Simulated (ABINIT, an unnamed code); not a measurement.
# ZrSe2 (P-3m1): G0W0 with ABINIT, start to end, part 2 of 3

Wanted: ground state, empty states, screening and self-energy for ZrSe2 (P-3m1).

ABINIT 10.8.3; PBE and many-body steps on it, plane waves. Known limits of the many-body steps: not at the basis limit; mesh may overstate the screening; no spin-orbit coupling; coarse k mesh.

So far. Step 2 (Ground state): The gap is indirect, with the least direct gap 0.83 eV higher.

### 3. Bands along the symmetry lines

Level of this step: DFT, PBE, plane waves, norm-conserving pseudopotentials (ABINIT).

Levels along a band path, at the cheap level, show where the edges lie and whether the meshes to come will hold them.

File run.abi:

```
acell 3*1.0 Angstrom
rprim 
  3.765999999623 0.000000000087 0.000000000000
  -1.882999999887 3.261451670282 0.000000000000
  0.000000000000 0.000000000000 6.150000000000
ntypat 2
znucl 40 34
natom 3
typat 1 2 2
xred 
  -0.000000000000 -0.000000000000 0.000000000000
  0.666666666667 0.333333333333 0.741954167574
  0.333333333333 0.666666666667 0.258045832426
pp_dirpath "pseudos"
pseudos "Zr.upf, Se.upf"
ecut 48
iscf -2
irdden 1
kptopt 0
nkpt 75
kpt 
  0.00000000 0.00000000 0.00000000
  0.06250000 0.00000000 0.00000000
  0.12500000 0.00000000 0.00000000
  0.18750000 0.00000000 0.00000000
  0.25000000 0.00000000 0.00000000
  0.31250000 0.00000000 0.00000000
  0.37500000 0.00000000 0.00000000
  0.43750000 0.00000000 0.00000000
  0.50000000 0.00000000 0.00000000
  0.47916667 0.04166667 0.00000000
  0.45833333 0.08333333 0.00000000
  0.43750000 0.12500000 0.00000000
  0.41666666 0.16666666 0.00000000
  0.39583333 0.20833333 0.00000000
  0.37500000 0.25000000 0.00000000
  0.35416666 0.29166666 0.00000000
  0.33333333 0.33333333 0.00000000
  0.29166666 0.29166666 0.00000000
  0.25000000 0.25000000 0.00000000
  0.20833333 0.20833333 0.00000000
  0.16666666 0.16666666 0.00000000
  0.12500000 0.12500000 0.00000000
  0.08333333 0.08333333 0.00000000
  0.04166667 0.04166667 0.00000000
  0.00000000 0.00000000 0.00000000
  0.00000000 0.00000000 0.06250000
  0.00000000 0.00000000 0.12500000
  0.00000000 0.00000000 0.18750000
  0.00000000 0.00000000 0.25000000
  0.00000000 0.00000000 0.31250000
  0.00000000 0.00000000 0.37500000
  0.00000000 0.00000000 0.43750000
  0.00000000 0.00000000 0.50000000
  0.06250000 0.00000000 0.50000000
  0.12500000 0.00000000 0.50000000
  0.18750000 0.00000000 0.50000000
  0.25000000 0.00000000 0.50000000
  0.31250000 0.00000000 0.50000000
  0.37500000 0.00000000 0.50000000
  0.43750000 0.00000000 0.50000000
  0.50000000 0.00000000 0.50000000
  0.47916667 0.04166667 0.50000000
  0.45833333 0.08333333 0.50000000
  0.43750000 0.12500000 0.50000000
  0.41666666 0.16666666 0.50000000
  0.39583333 0.20833333 0.50000000
  0.37500000 0.25000000 0.50000000
  0.35416666 0.29166666 0.50000000
  0.33333333 0.33333333 0.50000000
  0.29166666 0.29166666 0.50000000
  0.25000000 0.25000000 0.50000000
  0.20833333 0.20833333 0.50000000
  0.16666666 0.16666666 0.50000000
  0.12500000 0.12500000 0.50000000
  0.08333333 0.08333333 0.50000000
  0.04166667 0.04166667 0.50000000
  0.00000000 0.00000000 0.50000000
  0.50000000 0.00000000 0.50000000
  0.50000000 0.00000000 0.43750000
  0.50000000 0.00000000 0.37500000
  0.50000000 0.00000000 0.31250000
  0.50000000 0.00000000 0.25000000
  0.50000000 0.00000000 0.18750000
  0.50000000 0.00000000 0.12500000
  0.50000000 0.00000000 0.06250000
  0.50000000 -0.00000000 0.00000000
  0.33333333 0.33333333 0.50000000
  0.33333333 0.33333333 0.43750000
  0.33333333 0.33333333 0.37500000
  0.33333333 0.33333333 0.31250000
  0.33333333 0.33333333 0.25000000
  0.33333333 0.33333333 0.18750000
  0.33333333 0.33333333 0.12500000
  0.33333333 0.33333333 0.06250000
  0.33333333 0.33333333 0.00000000
istwfk *1
nband 37
nbdbuf 2
tolwfr 1e-08
nstep 40
prtwf 0
prtvol 0
indata_prefix "in"
outdata_prefix "out"
tmpdata_prefix "tmp"
```

The run is started by

```bash
$ OMP_NUM_THREADS=1 mpirun -n 8 abinit run.abi > log
```

Numbers of over 12 decimals in the logs are rounded to 6 here.

The log of the run:

```text
.Version 10.8.3 of ABINIT. v10.8.2 released Aug 2026.

 Symmetries : space group P-3 m 1 (#164); Bravais hP (primitive hexag.)
[... echo of the input left out ...]
== DATASET  1 ==================================================================
-   mpi_nproc: 8, omp_nthreads: 1 (-1 if OMP is not activated)

--- !DatasetInfo
iteration_state: {dtset: 1, }
dimensions: {natom: 3, nkpt: 75, mband: 37, nsppol: 1, nspinor: 1, nspden: 1, mpw: 8126, }
cutoff_energies: {ecut:  48.0, pawecutdg:  -1.0, }
electrons: {nelect:   6.00000000E+01, charge:   0.00000000E+00, occopt:   1.00000000E+00, tsmear:   1.00000000E-02, }

 Real(R)+Recip(G) space primitive vectors, cartesian coordinates (Bohr,Bohr^-1):
 R(1)=  7.1167086  0.0000000  0.0000000  G(1)=  0.1405144  0.0811260  0.0000000
 R(2)= -3.5583543  6.1632504  0.0000000  G(2)=  0.0000000  0.1622520  0.0000000
 R(3)=  0.0000000  0.0000000 11.6218157  G(3)=  0.0000000  0.0000000  0.0860451
 Unit cell volume ucvol=  5.0975674E+02 bohr^3
 Angles (23,13,12)=  9.00000000E+01  9.00000000E+01  1.20000000E+02 degrees

 getcut: wavevector=  0.0000  0.0000  0.0000  ngfft=  48  48  75
         ecut(hartree)=     48.000   => boxcut(ratio)=   2.04161

--- Pseudopotential description ------------------------------------------------
- Zr Generated using ONCVPSP code by D. R. Hamann
- 40.00000  12.00000  171031                  znucl, zion, pspdat
12 -101130 2 -1 1622                          pspcod,pspxc,lmax,lloc,mmax
     nproj     2     2     2
  pspatm : epsatm=   18.79874225
         --- l  ekb(1:nproj) -->
             0   10.621766    0.898805
             1    5.849837    0.750341
             2    1.531478    0.503023
 pspatm: atomic psp has been read  and splines computed

- Se Generated using ONCVPSP code by D. R. Hamann
- 34.00000  24.00000  171031                  znucl, zion, pspdat
12 -101130 2 -1 1214                          pspcod,pspxc,lmax,lloc,mmax
     nproj     2     2     2
  pspatm : epsatm=   25.39064422
         --- l  ekb(1:nproj) -->
[...]
pspatm: atomic psp has been read  and splines computed

--------------------------------------------------------------------------------

================================================================================
 prteigrs : about to open file out_EIG
 Non-SCF case, kpt    1 (  0.00000  0.00000  0.00000), residuals and eigenvalues=
  5.43E-09  2.17E-09  7.51E-09  1.82E-09  2.26E-09  2.73E-09  2.17E-09  5.21E-09
  8.84E-09  6.71E-09  4.98E-09  4.60E-09  5.17E-09  2.71E-09  3.51E-09  3.05E-09
  2.28E-09  4.87E-09  6.27E-09  1.12E-09  4.64E-09  6.98E-09  3.52E-09  9.08E-09
[...]
3.34E-09  5.65E-09  4.84E-09  2.52E-09  7.61E-09
 -7.3896E+00 -7.3896E+00 -5.1655E+00 -5.1655E+00 -5.1653E+00 -5.1653E+00
 -5.1653E+00 -5.1653E+00 -1.5900E+00 -1.4970E+00 -1.4970E+00 -1.4970E+00
 -1.4970E+00 -1.4968E+00 -1.4968E+00 -1.4966E+00 -1.4966E+00 -1.4966E+00
[...]
4.5673E-01
[...]
Non-SCF case, kpt   74 (  0.33333  0.33333  0.06250), residuals and eigenvalues=
[...]
5.5515E-01
 Non-SCF case, kpt   75 (  0.33333  0.33333  0.00000), residuals and eigenvalues=
[...]
8.9117E-02  9.6399E-02  9.6399E-02  1.4202E-01  1.4202E-01  1.6396E-01
  2.9505E-01  3.2476E-01  3.2476E-01  3.7694E-01  3.7694E-01  4.6261E-01
  5.5694E-01

--- !ResultsGS
iteration_state: {dtset: 1, }
comment   : Summary of ground state results
lattice_vectors:
- [  7.1167086,   0.0000000,   0.0000000, ]
- [ -3.5583543,   6.1632504,   0.0000000, ]
- [  0.0000000,   0.0000000,  11.6218157, ]
lattice_lengths: [   7.11671,    7.11671,   11.62182, ]
lattice_angles: [ 90.000,  90.000, 120.000, ] # degrees, (23, 13, 12)
lattice_volume:   5.0975674E+02
convergence: {deltae:  0.000E+00, res2:  0.000E+00, residm:  9.999E-09, diffor:  0.000E+00, }
etotal    :  -7.27292537E+02
entropy   :   0.00000000E+00
fermie    :   2.30515940E-01
cartesian_stress_tensor: null
pressure_GPa: null
xred      :
- [  0.0000E+00,   0.0000E+00,   0.0000E+00, Zr]
- [  6.6667E-01,   3.3333E-01,   7.4195E-01, Se]
- [  3.3333E-01,   6.6667E-01,   2.5805E-01, Se]
cartesian_forces: null
force_length_stats: {min: null, max: null, mean: null, }

 Integrated electronic density in atomic spheres:
 ------------------------------------------------
 Atom  Sphere_radius  Integrated_density
[...]
================================================================================

 ----iterations are completed or convergence reached----

 Mean square residual over all n,k,spin=   44.380E-10; max=  99.989E-10
 reduced coordinates (array xred) for    3 atoms
[...]
0.666666666667      0.333333333333      0.741954167574
       0.333333333333      0.666666666667      0.258045832426

 cartesian coordinates (angstrom) at end:
    1      0.000000     0.000000     0.000000
    2      1.883000     1.087151     4.563018
    3     -5.033e-11     2.174301     1.586982
 length scales=  1.889726125908  1.889726125908  1.889726125908 bohr
              =  1.000000000000  1.000000000000  1.000000000000 angstroms
 prteigrs : about to open file out_EIG
 Eigenvalues (hartree) for nkpt=  75  k points:
 kpt#   1, nband= 37, wtk=  1.00000, kpt=  0.0000  0.0000  0.0000 (reduced coord)
[...]
kpt#   2, nband= 37, wtk=  1.00000, kpt=  0.0625  0.0000  0.0000 (reduced coord)
[...]
kpt#   3, nband= 37, wtk=  1.00000, kpt=  0.1250  0.0000  0.0000 (reduced coord)
[...]
kpt#  74, nband= 37, wtk=  1.00000, kpt=  0.3333  0.3333  0.0625 (reduced coord)
[...]
0.32386    0.37824    0.37824    0.46410    0.55515
 kpt#  75, nband= 37, wtk=  1.00000, kpt=  0.3333  0.3333  0.0000 (reduced coord)
[...]
-1.49659   -1.49659   -1.49658   -0.78398   -0.78398   -0.78143   -0.21320   -0.21320
   0.08912    0.09640    0.09640    0.14202    0.14202    0.16396    0.29505    0.32476
   0.32476    0.37694    0.37694    0.46261    0.55694

== END DATASET(S) ==============================================================
================================================================================

 -outvars: echo values of variables after computation  --------
            nband          37
             nkpt          75
          spgroup         164
 [... the other variables as echoed above ...]

 Calculation completed.
```

Numbers from this step:

| Property | Result |
| --- | --- |
| gap | 0.1937 eV |
| k of the valence top | 0, 0, 0 |
| k of the conduction bottom | 0.5, 0, 0.5 |
| least direct gap | 1.023 eV |

The gap is 0.194 eV, as in the run before at this level.

Electronic bands along the path, in eV, zero at the top of the highest filled band:

```tsv
point	band 27	band 28	band 29	band 30	band 31	band 32	band 33	band 34
Γ	-2.66	-0.03	-0.03	0.00	1.02	1.02	1.38	4.13
M	-2.80	-2.49	-2.30	-1.39	0.41	2.54	2.93	4.72
K	-3.65	-2.41	-2.41	-1.81	1.76	2.56	2.56	3.98
Γ	-2.66	-0.03	-0.03	0.00	1.02	1.02	1.38	4.13
A	-2.60	-2.28	-0.24	-0.24	0.99	0.99	1.83	4.59
L	-2.70	-2.65	-1.01	-1.00	0.19	2.54	2.91	4.31
H	-3.38	-2.54	-2.10	-2.10	1.81	2.08	2.08	4.89
A	-2.60	-2.28	-0.24	-0.24	0.99	0.99	1.83	4.59
jump to L	-2.70	-2.65	-1.01	-1.00	0.19	2.54	2.91	4.31
M	-2.80	-2.49	-2.30	-1.39	0.41	2.54	2.93	4.72
jump to H	-3.38	-2.54	-2.10	-2.10	1.81	2.08	2.08	4.89
K	-3.65	-2.41	-2.41	-1.81	1.76	2.56	2.56	3.98
```

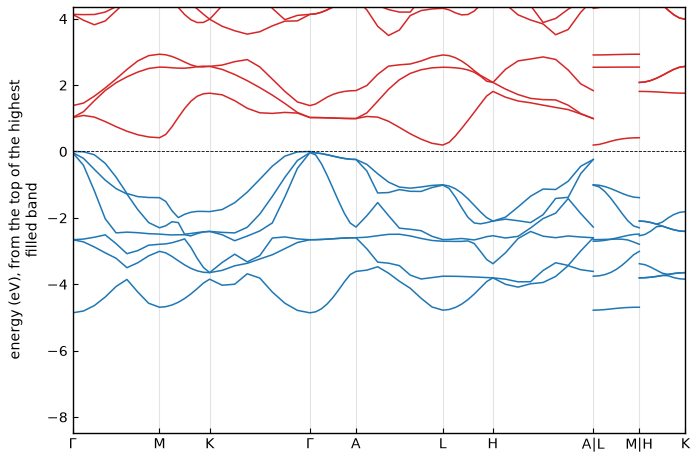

Electronic bands along the path; lines of filled and empty bands in two colours.

### 4. Empty states on the mesh, 3×3×2 mesh, 192 bands

The sums over transitions need many empty states on a uniform mesh; this step solves for them.

File run.abi:

```
acell 3*1.0 Angstrom
rprim 
  3.765999999623 0.000000000087 0.000000000000
  -1.882999999887 3.261451670282 0.000000000000
  0.000000000000 0.000000000000 6.150000000000
ntypat 2
znucl 40 34
natom 3
typat 1 2 2
xred 
  -0.000000000000 -0.000000000000 0.000000000000
  0.666666666667 0.333333333333 0.741954167574
  0.333333333333 0.666666666667 0.258045832426
pp_dirpath "pseudos"
pseudos "Zr.upf, Se.upf"
ecut 48
ngkpt 3 3 2
nshiftk 1
shiftk 0 0 0
kptopt 1
chksymbreak 0
iscf -2
irdden 1
istwfk *1
nband 192
nbdbuf 16
tolwfr 1e-09
nstep 60
prtvol 0
indata_prefix "in"
outdata_prefix "out"
tmpdata_prefix "tmp"
```

The log of the run:

```text
.Version 10.8.3 of ABINIT. v10.8.2 released Aug 2026.

 Symmetries : space group P-3 m 1 (#164); Bravais hP (primitive hexag.)
[... echo of the input left out ...]
== DATASET  1 ==================================================================
-   mpi_nproc: 8, omp_nthreads: 1 (-1 if OMP is not activated)
-    --> not optimal distribution: autoparal keyword recommended in input file <--

--- !DatasetInfo
iteration_state: {dtset: 1, }
dimensions: {natom: 3, nkpt: 6, mband: 192, nsppol: 1, nspinor: 1, nspden: 1, mpw: 8104, }
cutoff_energies: {ecut:  48.0, pawecutdg:  -1.0, }
electrons: {nelect:   6.00000000E+01, charge:   0.00000000E+00, occopt:   1.00000000E+00, tsmear:   1.00000000E-02, }

 Real(R)+Recip(G) space primitive vectors, cartesian coordinates (Bohr,Bohr^-1):
 R(1)=  7.1167086  0.0000000  0.0000000  G(1)=  0.1405144  0.0811260  0.0000000
 R(2)= -3.5583543  6.1632504  0.0000000  G(2)=  0.0000000  0.1622520  0.0000000
 R(3)=  0.0000000  0.0000000 11.6218157  G(3)=  0.0000000  0.0000000  0.0860451
 Unit cell volume ucvol=  5.0975674E+02 bohr^3
 Angles (23,13,12)=  9.00000000E+01  9.00000000E+01  1.20000000E+02 degrees

 getcut: wavevector=  0.0000  0.0000  0.0000  ngfft=  48  48  75
         ecut(hartree)=     48.000   => boxcut(ratio)=   2.04161

--- Pseudopotential description ------------------------------------------------
- Zr Generated using ONCVPSP code by D. R. Hamann
- 40.00000  12.00000  171031                  znucl, zion, pspdat
12 -101130 2 -1 1622                          pspcod,pspxc,lmax,lloc,mmax
     nproj     2     2     2
  pspatm : epsatm=   18.79874225
         --- l  ekb(1:nproj) -->
             0   10.621766    0.898805
             1    5.849837    0.750341
             2    1.531478    0.503023
 pspatm: atomic psp has been read  and splines computed

- Se Generated using ONCVPSP code by D. R. Hamann
- 34.00000  24.00000  171031                  znucl, zion, pspdat
12 -101130 2 -1 1214                          pspcod,pspxc,lmax,lloc,mmax
     nproj     2     2     2
  pspatm : epsatm=   25.39064422
         --- l  ekb(1:nproj) -->
[...]
pspatm: atomic psp has been read  and splines computed

--------------------------------------------------------------------------------

================================================================================
 prteigrs : about to open file out_EIG
 Non-SCF case, kpt    1 (  0.00000  0.00000  0.00000), residuals and eigenvalues=
  6.36E-10  5.67E-10  2.12E-10  2.41E-10  2.16E-10  2.08E-10  1.56E-10  2.02E-10
  9.25E-10  1.61E-10  6.60E-10  9.55E-10  7.37E-10  6.32E-10  4.42E-11  8.86E-11
  6.90E-10  3.97E-10  1.72E-10  5.03E-10  4.11E-10  4.56E-10  2.30E-10  4.21E-10
[...]
-7.3896E+00 -7.3896E+00 -5.1655E+00 -5.1655E+00 -5.1653E+00 -5.1653E+00
 -5.1653E+00 -5.1653E+00 -1.5900E+00 -1.4970E+00 -1.4970E+00 -1.4970E+00
 -1.4970E+00 -1.4968E+00 -1.4968E+00 -1.4966E+00 -1.4966E+00 -1.4966E+00
[...]
3.3710E+00  3.3768E+00  3.3768E+00  3.3828E+00  3.4506E+00  3.4506E+00
  3.4721E+00  3.4941E+00  3.4978E+00  3.4992E+00  3.5338E+00  3.5390E+00
 prteigrs : prtvol=0 or 1, do not print more k-points.

--- !ResultsGS
iteration_state: {dtset: 1, }
comment   : Summary of ground state results
lattice_vectors:
- [  7.1167086,   0.0000000,   0.0000000, ]
- [ -3.5583543,   6.1632504,   0.0000000, ]
- [  0.0000000,   0.0000000,  11.6218157, ]
lattice_lengths: [   7.11671,    7.11671,   11.62182, ]
lattice_angles: [ 90.000,  90.000, 120.000, ] # degrees, (23, 13, 12)
lattice_volume:   5.0975674E+02
convergence: {deltae:  0.000E+00, res2:  0.000E+00, residm:  9.909E-10, diffor:  0.000E+00, }
etotal    :  -7.27292537E+02
entropy   :   0.00000000E+00
fermie    :   2.30515940E-01
cartesian_stress_tensor: null
pressure_GPa: null
xred      :
- [  0.0000E+00,   0.0000E+00,   0.0000E+00, Zr]
- [  6.6667E-01,   3.3333E-01,   7.4195E-01, Se]
- [  3.3333E-01,   6.6667E-01,   2.5805E-01, Se]
cartesian_forces: null
force_length_stats: {min: null, max: null, mean: null, }

 Integrated electronic density in atomic spheres:
 ------------------------------------------------
 Atom  Sphere_radius  Integrated_density
[...]
================================================================================

 ----iterations are completed or convergence reached----

 Mean square residual over all n,k,spin=   43.160E-11; max=  99.092E-11
 reduced coordinates (array xred) for    3 atoms
[...]
0.666666666667      0.333333333333      0.741954167574
       0.333333333333      0.666666666667      0.258045832426

 cartesian coordinates (angstrom) at end:
    1      0.000000     0.000000     0.000000
    2      1.883000     1.087151     4.563018
    3     -5.033e-11     2.174301     1.586982
 length scales=  1.889726125908  1.889726125908  1.889726125908 bohr
              =  1.000000000000  1.000000000000  1.000000000000 angstroms
 prteigrs : about to open file out_EIG
 Eigenvalues (hartree) for nkpt=   6  k points:
 kpt#   1, nband=192, wtk=  0.05556, kpt=  0.0000  0.0000  0.0000 (reduced coord)
[...]
3.33260    3.34104    3.34104    3.35478    3.37099    3.37685    3.37685    3.38283
   3.45062    3.45062    3.47212    3.49407    3.49782    3.49922    3.53384    3.53905
 prteigrs : prtvol=0 or 1, do not print more k-points.

== END DATASET(S) ==============================================================
================================================================================

 -outvars: echo values of variables after computation  --------
            nband         192
             nkpt           6
          spgroup         164
 [... the other variables as echoed above ...]

 Calculation completed.
```

This step gave:

```
gap                                                           : 0.4748 eV
k of the valence top                                          : 0, 0, 0
k of the conduction bottom                                    : 0.3333, 0, 0.5
least direct gap                                              : 1.023 eV
k points computed                                             : 6
lowest point of the top converged band, above the valence top : 78.6602 eV
```

On this mesh the gap is 0.475 eV. The earlier step found 0.194 eV, so this mesh misses an edge.

(Continued in part 3 of 3.)

[Paths, hosts, dates, memory and timing lines, banners, echoed tables and standing remarks are left out of the program output.]

[Logs are printed without paths, hosts, clocks, repeated set-up lines and the standing remarks that a program may print on its own settings, such as how far it seeks lower states.]

[Runs of the session that timed out or met a known fault of the program may be left out.]

[Hosts, paths, dates, database ids (printed as entryN), source tags and the programs' standing remarks are cut or masked in the printed files.]

[G0W0 gaps are taken among the corrected bands and points alone; a level outside them can change the order at an edge.]

[Where the unnamed code stands beside ABINIT at settings called matched, ABINIT's density can come from a denser mesh and the files from another edition; pairs whose starting gaps differed by over 0.03 eV were left out, so agreement reads better than it is.]
